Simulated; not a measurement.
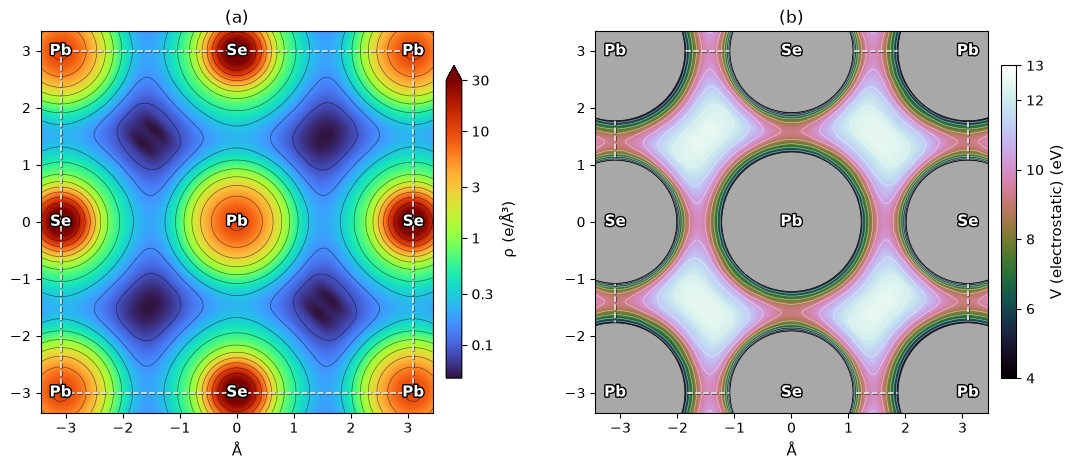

Figure 1: PbSe. (a) valence charge density (pseudo); (b) electrostatic potential (local pseudopotential plus Hartree) felt by an electron on the (11̄0) plane of the conventional cell. Grey discs cover the atomic cores in the potential map.

Space group I4/mmm; computed pressure about −3 GPa in this cell.

Method: DFT LDA+D3(BJ), scalar-relativistic, plane waves, PAW.

In a PAW calculation such maps are meaningful between the atoms, not at the nuclei.

> What does the map show?

The plane passes through Pb and Se nuclei. Pb–Se (3.00 Å): ρ is about 0.24 e/Å³ halfway. Pb–Se (3.09 Å): ρ is about 0.2 e/Å³ halfway. Between the atoms the lowest density in this plane is 0.05 e/Å³. Outside the cores the potential energy rises away from the atoms and is highest about 2.0 Å from the nearest atoms; its zero is arbitrary.

Time and hardware: the LDA+D3(BJ) single point behind this (2 atoms in its input) took 3.6 s (wall time) on one thread of AMD EPYC 9R45 (Zen 5), with a peak memory of 0.48 GiB. The host was shared with other jobs. The program was a development build.
